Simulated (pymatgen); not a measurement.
# Ca₂Mn₂O₅ seen with X-rays and with neutrons

Ca₂Mn₂O₅, orthorhombic, space group Ima2 (No. 46), a = 15.116 Å, b = 5.586 Å and c = 5.456 Å (computed by DFT). Both patterns were computed from this one structure by kinematic theory, for Co Kα₁ radiation (1.7890 Å) and neutrons of 2.0775 Å (nuclear scattering alone). The axis Q = 4π sin θ/λ doesn’t depend on the wavelength, so lines of the same planes stand at the same place.

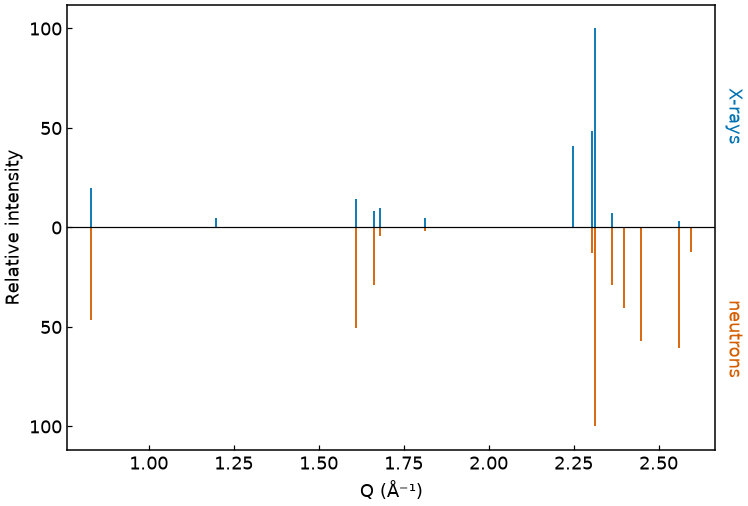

(411), at d = 2.715 Å, is the strongest line with both in the range shown. (121) goes from 3 % with X-rays to 61 % with neutrons. (002) goes from 48 % with X-rays to 13 % with neutrons. X-rays scatter from electrons, so Mn with 25 of them outweighs O with 8, and the atoms' scattering falls off towards high Q. Neutrons scatter from nuclei, without such a fall-off, and with scattering lengths that have nothing to do with the number of electrons: −3.7 fm for Mn, 4.7 fm for Ca and 5.8 fm for O. The negative sign of Mn means a phase opposite to that of the other nuclei. The X-ray pattern was computed with B factors of 0.8 to 1.4 Å², the neutron pattern with B factors of 0.5 to 0.7 Å². Both patterns are scaled to their strongest line in the range shown; lines under about 2 % are missing. The run says nothing on whether this crystal structure is the stable one.

Run times and hardware (pymatgen, Ca2Mn2O5), all on 1 thread of Arm Neoverse V2, shared host:

| run | wall time |
| --- | --- |
| X-ray powder pattern | 1.2 s |
| neutron powder pattern | 1.2 s |
